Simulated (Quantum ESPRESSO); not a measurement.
# Density of states of Sr

Strontium (Sr) in the cubic space group Fm3̄m; a = 6.085 Å. A PBE calculation by Quantum ESPRESSO (a plane-wave cutoff of 544 eV and 12 × 12 × 12 k-points). The curves are smoothed (Gaussian, σ = 0.23 eV). Zero is the Fermi level.

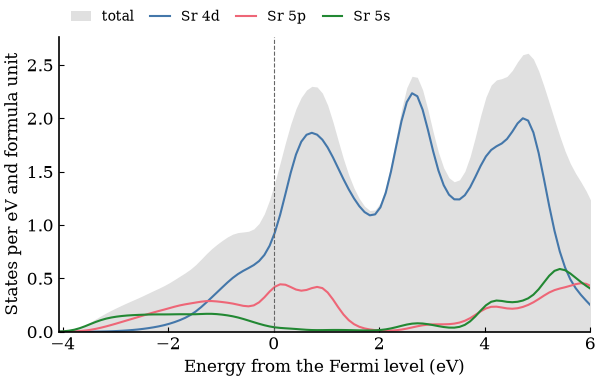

At the Fermi level the density of states is 1.4 states per eV and formula unit, mostly Sr 4d (62 %) with Sr 5p (35 %). From the Fermi level filled states run without a break down to −3.5 eV; the lowest 1 eV of this range is mainly Sr 5s (62 %) with Sr 5p (34 %).

Measured cost of this study's runs, whether or not they are used above (PBE, Sr, 1 atom, k-mesh 12×12×12, cutoff 544.2 eV), all on 4 MPI ranks of Intel Xeon Platinum 8488C (Sapphire Rapids), shared host:

| program | run | wall time |
| --- | --- | --- |
| Quantum ESPRESSO's pw.x | SCF | 6 s |
| Quantum ESPRESSO's projwfc.x | projections | 1.4 s |

Each time is that of one step. Some steps read the files of earlier runs, which need not all be listed here.

[This study's Quantum ESPRESSO runs used version 7.5.]
